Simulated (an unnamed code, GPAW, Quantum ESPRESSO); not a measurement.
# The valence band of W2C as photoemission sees it, part 2 of 8

Wanted: projected DOS of W2C, weighted into photoemission and X-ray emission spectra, at several levels of theory.

unnamed code, Quantum ESPRESSO 7.5 and GPAW 26.7.0; DFT, PBE, plane-wave PAW, default files, scalar-relativistic (the session's first sound run).

So far. Step 2 (Self-consistent run, DOS and bands): At the Fermi level the DOS is 1.42 states/eV a cell, and on the broadened curves W 5d holds 89 % of the total there.

## Step 3: With spin–orbit coupling

This step: DFT, PBE, plane-wave PAW, default files, with spin-orbit coupling (unnamed code).

Spin–orbit coupling splits and shifts levels of heavy atoms, so the bands are solved again with spinors.

Input file input.yaml:

```yaml
crystal:
  lattice:
    - [3.070045642, 0.0, 0.0]
    - [-1.535022821, 2.6587375167, 0.0]
    - [0.0, 0.0, 4.678428]
  atoms:
    - { symbol: W, position: [0.6666666667, 0.3333333333, 0.253669] }
    - { symbol: W, position: [0.3333333333, 0.6666666667, 0.746331] }
    - { symbol: C, position: [0.0, 0.0, 0.0] }
kpoints:
  mp_grid: { grid: [12, 12, 8] }
  band_path:
    path:
      - [[0.0, 0.0, 0.0], [0.5, 0.0, 0.0], [0.333333, 0.333333, 0.0], [0.0, 0.0, 0.0], [0.0, 0.0, 0.5], [0.5, 0.0, 0.5], [0.333333, 0.333333, 0.5], [0.0, 0.0, 0.5]]
      - [[0.5, 0.0, 0.5], [0.5, 0.0, 0.0]]
      - [[0.333333, 0.333333, 0.5], [0.333333, 0.333333, 0.0]]
    npoints: 10
scf:
  occupations: { method: fermi_dirac, width: 0.05 }
  n_extra_bands: 20
hamiltonian:
  xc: pbe
  pseudopotentials: { kind: paw_fr }
output:
  forces: true
  stress: true
  dos:
    projected: true
    de: 0.05
    e_range: [-30, 12]
    nscf_kmesh: { grid: [24, 24, 14] }
    method: { smearing: { sigma: 0.08, scheme: gaussian } }
  fatbands: true
magnetization:
  noncollinear: true
  spin_orbit: true
```

Launch:

```sh
$ dft run input.yaml --threads 2 --pin off --max-ram 6144MiB --backend cpu --events-out ev --progress --plain --runs-dir out
```

Numbers of over 12 decimals in the logs are rounded to 6 here.

Output:

```text
[...]
non-collinear run that drives no moment, with spin-orbit: no starting moment large enough to seed its density (crystal.atoms[].spin), no starting occupations that ask for one, no magnetisation constraint and no magnetic field, so the semilocal B_xc is pinned to zero
Crystal: 3 atoms, lattice volume = 38.187 Å³
Basis set: ecut = 420 eV, 735 PW (Γ), exchange–correlation on 48×48×64 points (8 copies of the dense FFT grid, shifted against one another)
Bands: 52, of which v1, the nominal top of the filled ones, is band 32 counted from 1 (31 counted from 0)
Symmetry: 12 space group operations + 12 with time reversal
[...]
k-points: 131 of 1152
Projection manifold: j_resolved (fully-relativistic pseudo-atomic orbitals)
[...]
SCF iter   1: F=—  HF=-21071.236867 eV  |F-HF|=—  |Δ(HF+E_count)|=         —  Δρ=1.06e-1  dr2=6.20e0  dr2_m=0.00e0 (ungated)  ethr=3.10e-3  |M|=0.00e0 ∫|m|=0.00e0 μB  |m|>n=0.0e0 m-floor=0.0e0 τ_xc=0.0e0  β_m=0.30  ⟨swp⟩=5.6  Hψ=15378  notcnv=0  defer=482
[...]
SCF iter   8: F=-21069.716038 eV  HF=-21069.716038 eV  |F-HF|=1.09e-8  |Δ(HF+E_count)|=   6.50e-8  Δρ=7.50e-6  dr2=1.72e-8  dr2_m=0.00e0 (ungated)  ethr=3.13e-10  |M|=0.00e0 ∫|m|=0.00e0 μB  |m|>n=0.0e0 m-floor=0.0e0 τ_xc=0.0e0  ⟨swp⟩=11.3  Hψ=16258  notcnv=0
SCF 1 converged in 8 iterations: F = -21069.716038 eV  dr2 = 1.72e-8
[...]
NSCF: frozen V_eff on 93 k-points
[...]
SCF converged after 8 iterations
Magnetization: |M| = 0.0000 μB,  M = (+0.0000, +0.0000, +0.0000) μB
Absolute magnetization: 0.0000 μB (∫|m|)
  site 0: m = (+0.0000, +0.0000, +0.0000) μB, |m| = 0.0000 μB  (R = 0.88 Å)
  site 1: m = (+0.0000, +0.0000, +0.0000) μB, |m| = 0.0000 μB  (R = 0.88 Å)
  site 2: m = (+0.0000, +0.0000, +0.0000) μB, |m| = 0.0000 μB  (R = 0.88 Å)
Free energy (F): -21069.716038 eV
[...]
Internal energy: -21069.702889 eV  (E = F + TS)
E sigma→0 (E₀):  -21069.709464 eV
Entropy (-TS):   -0.013149 eV (-4.383 meV/atom)
Fermi energy:    21.387800 eV
[...]
--- Forces (eV/Å), atoms counted from 1 ---
  atom   1  W     -0.00000000     0.00000000    -0.10666191
  atom   2  W      0.00000000    -0.00000000     0.10666191
  atom   3  C     -0.00000000     0.00000000     0.00000000
  max |Σ_I F_I| component: 1.31e-30 eV/Å
--- Stress (GPa, compression-positive) ---
       -2.331727       0.000000       0.000000
        0.000000      -2.331727      -0.000000
        0.000000      -0.000000      -1.992722
  P = ⅓ Tr σ = -2.2187 GPa (-22.187 kbar)
--- Band table (eV; the first three rows and the last of 131) ---
  k-point 0: bands = [... 28 lower, 19.6280, 19.6280, 20.2896, 20.2896, 20.4050, 20.4050, 20.5584, 20.5584, ... 16 higher]
  k-point 1: bands = [... 28 lower, 19.5282, 19.5282, 20.0827, 20.0827, 20.5037, 20.5037, 20.6984, 20.6984, ... 16 higher]
  k-point 2: bands = [... 28 lower, 19.2028, 19.2028, 19.6767, 19.6767, 21.0257, 21.0257, 21.2260, 21.2260, ... 16 higher]
  k-point 130: bands = [... 28 lower, 18.6119, 18.6119, 20.9115, 20.9115, 21.8776, 21.8776, 21.8798, 21.8798, ... 16 higher]
```

Wall time 3.7 min (2 threads of Arm Neoverse V1, shared host); peak memory 1.4 GiB.

Numbers from this step:

```
free energy                                    : -21069.7160 eV
energy at zero smearing                        : -21069.7095 eV
smearing term TS                               : 0.01315 eV
Fermi energy                                   : 21.39 eV
pressure                                       : -2.219 GPa
share of occupied states in no projected shell : 0.0131 of the occupied states in the window
DOS at the Fermi level                         : 1.405 states/eV/cell
```

The electronic bands at the labelled points (eV, zero at the Fermi level; # counts the bands kept):

```tsv
point	#13	#14	#15	#16	#17	#18	#19	#20
Γ	-1.08	-1.08	-0.96	-0.96	-0.81	-0.81	0.51	0.51
M	1.30	1.30	2.25	2.25	2.48	2.48	2.98	2.98
K	0.87	0.87	0.91	0.91	2.04	2.04	2.33	2.33
Γ	-1.08	-1.08	-0.96	-0.96	-0.81	-0.81	0.51	0.51
A	-2.12	-2.12	0.98	0.98	1.15	1.15	1.60	1.60
L	-0.48	-0.48	0.24	0.24	1.96	1.96	2.51	2.51
H	-0.46	-0.46	0.51	0.51	0.51	0.51	3.30	3.30
A	-2.12	-2.12	0.98	0.98	1.15	1.15	1.60	1.60
jump to L	-0.48	-0.48	0.24	0.24	1.96	1.96	2.51	2.51
M	1.30	1.30	2.25	2.25	2.48	2.48	2.98	2.98
jump to H	-0.46	-0.46	0.51	0.51	0.51	0.51	3.30	3.30
K	0.87	0.87	0.91	0.91	2.04	2.04	2.33	2.33
```

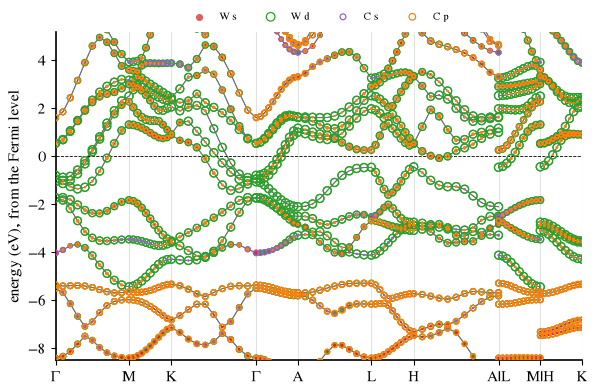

Electronic bands along the path; dots are coloured as in the legend, and their area grows with the weight.

The two runs compared:

```tsv
quantity	this run	base run	difference
DOS at the Fermi level (states/eV/cell)	1.405	1.4166	-0.0116
```

Of the bands kept, 6 cross the Fermi level on this path (spinor bands, one electron each).

## Step 4: With PBEsol

This step: DFT, PBEsol, plane-wave PAW, default files, scalar-relativistic (unnamed code).

The run is repeated with PBEsol on the same cell, to see how much the levels hang on the functional.

input.yaml: that of step 3 with these lines changed.

```diff
@@ -19,6 +19,6 @@
   occupations: { method: fermi_dirac, width: 0.05 }
-  n_extra_bands: 20
+  n_extra_bands: 10
 hamiltonian:
-  xc: pbe
-  pseudopotentials: { kind: paw_fr }
+  xc: pbesol
+  pseudopotentials: { kind: paw }
 output:
@@ -31,6 +31,2 @@
     nscf_kmesh: { grid: [24, 24, 14] }
-    method: { smearing: { sigma: 0.08, scheme: gaussian } }
   fatbands: true
-magnetization:
-  noncollinear: true
-  spin_orbit: true
```

Output:

```text
[...]
Crystal: 3 atoms, lattice volume = 38.187 Å³
Basis set: ecut = 420 eV, 735 PW (Γ), exchange–correlation on 48×48×64 points (8 copies of the dense FFT grid, shifted against one another)
Bands: 26, of which v1, the nominal top of the filled ones, is band 16 counted from 1 (15 counted from 0)
Symmetry: 12 space group operations
[...]
k-points: 131 of 1152
[...]
SCF iter   1: F=—  HF=-20759.850065 eV  |F-HF|=—  |Δ(HF+E_count)|=         —  Δρ=9.79e-3  dr2=3.29e-2  ethr=1.77e-3  ⟨swp⟩=5.8  Hψ=16185  notcnv=0  defer=23
[...]
SCF iter   7: F=-20759.842538 eV  HF=-20759.842538 eV  |F-HF|=1.50e-9  |Δ(HF+E_count)|=   4.48e-8  Δρ=1.93e-6  dr2=2.21e-9  ethr=3.13e-10  ⟨swp⟩=9.1  Hψ=12581  notcnv=0
SCF 1 converged in 7 iterations: F = -20759.842538 eV  dr2 = 2.21e-9
[...]
SCF converged after 7 iterations
Free energy (F): -20759.842538 eV
[...]
Internal energy: -20759.829576 eV  (E = F + TS)
E sigma→0 (E₀):  -20759.836057 eV
Entropy (-TS):   -0.012962 eV (-4.321 meV/atom)
Fermi energy:    21.192492 eV
[...]
--- Forces (eV/Å), atoms counted from 1 ---
  atom   1  W      0.00000000     0.00000000    -0.24416569
  atom   2  W      0.00000000    -0.00000000     0.24416569
  atom   3  C     -0.00000000     0.00000000     0.00000000
  max |Σ_I F_I| component: 1.31e-30 eV/Å
--- Stress (GPa, compression-positive) ---
      -10.185627       0.000000       0.000000
        0.000000     -10.185627      -0.000000
        0.000000      -0.000000     -10.130759
  P = ⅓ Tr σ = -10.1673 GPa (-101.673 kbar)
--- Band table (eV; the first three rows and the last of 131) ---
  k-point 0: bands = [... 12 lower, 17.2288, 19.6842, 19.8025, 19.8025, 20.0916, 20.0916, 21.7222, 21.7222, ... 6 higher]
  k-point 1: bands = [... 12 lower, 17.2691, 19.5019, 19.6199, 19.6199, 20.2785, 20.2785, 22.0042, 22.0042, ... 6 higher]
  k-point 2: bands = [... 12 lower, 17.4143, 19.1093, 19.2478, 19.2478, 20.8665, 20.8665, 22.5245, 22.5245, ... 6 higher]
  k-point 130: bands = [... 12 lower, 18.1100, 18.4254, 18.4254, 20.7143, 21.6807, 21.6807, 24.5376, 24.5376, ... 6 higher]
```

Elapsed: 18 s, on 2 threads; peak memory 0.57 GiB.

Numbers from this step:

| Property | Result |
| --- | --- |
| free energy | -20759.8425 eV |
| energy at zero smearing | -20759.8361 eV |
| smearing term TS | 0.01296 eV |
| Fermi energy | 21.19 eV |
| pressure | -10.17 GPa |
| share of occupied states in no projected shell | 0.0126 of the occupied states in the window |
| DOS at the Fermi level | 1.404 states/eV/cell |

Electronic bands along the path, in eV, zero at the Fermi level; # counts the bands kept:

```tsv
point	#4	#5	#6	#7	#8	#9	#10	#11
Γ	-3.95	-1.49	-1.37	-1.37	-1.08	-1.08	0.55	0.55
M	-5.45	-3.42	-1.75	1.37	2.24	2.57	3.01	3.18
K	-4.28	-3.53	-3.53	0.91	0.91	2.23	2.26	2.26
Γ	-3.95	-1.49	-1.37	-1.37	-1.08	-1.08	0.55	0.55
A	-3.25	-2.80	-2.32	-2.32	1.02	1.02	1.62	1.62
L	-4.12	-2.63	-2.45	-0.48	0.27	2.00	2.56	2.82
H	-3.07	-2.75	-2.75	-0.46	0.50	0.50	3.36	3.36
A	-3.25	-2.80	-2.32	-2.32	1.02	1.02	1.62	1.62
jump to L	-4.12	-2.63	-2.45	-0.48	0.27	2.00	2.56	2.82
M	-5.45	-3.42	-1.75	1.37	2.24	2.57	3.01	3.18
jump to H	-3.07	-2.75	-2.75	-0.46	0.50	0.50	3.36	3.36
K	-4.28	-3.53	-3.53	0.91	0.91	2.23	2.26	2.26
```

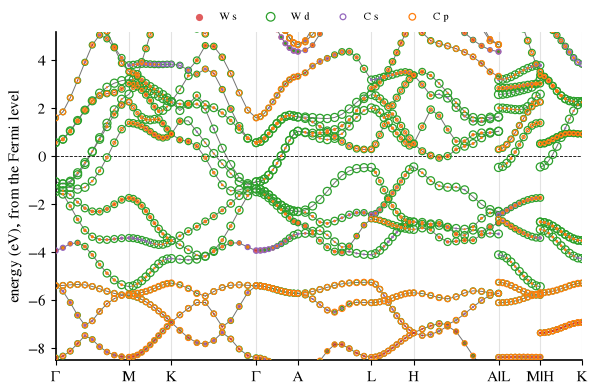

Electronic bands along the path; dots are coloured as in the legend, and their area grows with the weight.

The DOS has structure finer than the step of the table below, so its rows give means over 2 eV, whole bins alone (the curve runs from -16.0 to 10.4 eV). Peaks (eV: height): total -5.7: 4.42, -3.7: 3.47, 1.6: 3.39, 2.5: 3.23; W 5d -5.7: 2.11, -3.7: 2.52, 1.6: 2.95, 2.5: 2.68; C 2p -7.7: 0.840, -5.7: 2.18, 4.5: 0.471; W 6s -7.8: 0.352, -3.7: 0.480, 7.0: 0.511, 8.5: 0.646; C 2s -12.7: 1.89.

* holds the states left over by the projection beside any projected weight of its own. Table of DOS by E, zero at the Fermi level; means over each step; values in states/eV/cell:

```tsv
E (eV)	total	W 5d	C 2p	W 6s	C 2s	W 6p*
-14	0.460	0.0628	0.00703	0.137	0.238	0.0142
-12	0.540	0.175	0.00304	0.0315	0.314	0.0149
-10	0.00364	6.7e-4	0.00130	0.00164	1.1e-5	3.0e-5
-8	1.04	0.396	0.431	0.181	0.00960	0.0179
-6	2.01	0.958	0.944	0.0651	0.00799	0.0382
-4	1.80	1.45	0.0942	0.160	0.0272	0.0642
-2	1.57	1.29	0.100	0.104	0.0289	0.0530
0	1.60	1.41	0.133	0.0236	0.00628	0.0321
2	2.63	2.25	0.242	0.0685	0.0170	0.0524
4	1.50	0.939	0.301	0.0815	0.0943	0.0845
6	1.36	0.581	0.282	0.238	0.138	0.124
8	1.35	0.255	0.174	0.445	0.0678	0.407
```

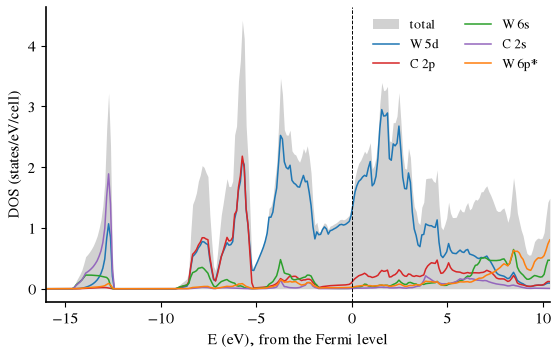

DOS against E.

The two runs compared:

```tsv
quantity	this run	base run	difference
DOS at the Fermi level (states/eV/cell)	1.4038	1.4166	-0.0128
```

[end of part 2 of 8]

[Logs are printed without paths, hosts, clocks, repeated set-up lines and the standing remarks that a program may print on its own settings, such as how far it seeks lower states.]

[Hosts, paths, dates, database ids (printed as entryN), source tags and the programs' standing remarks are cut or masked in the printed files.]

[Maps of the electrostatic potential energy from the unnamed code leave out the sawtooth potential of an applied field or a dipole correction, so their vacuum need not be flat; work functions include it.]

[Peak lists hold at most the 14 tallest peaks of each spectrum; further lines can be left out.]
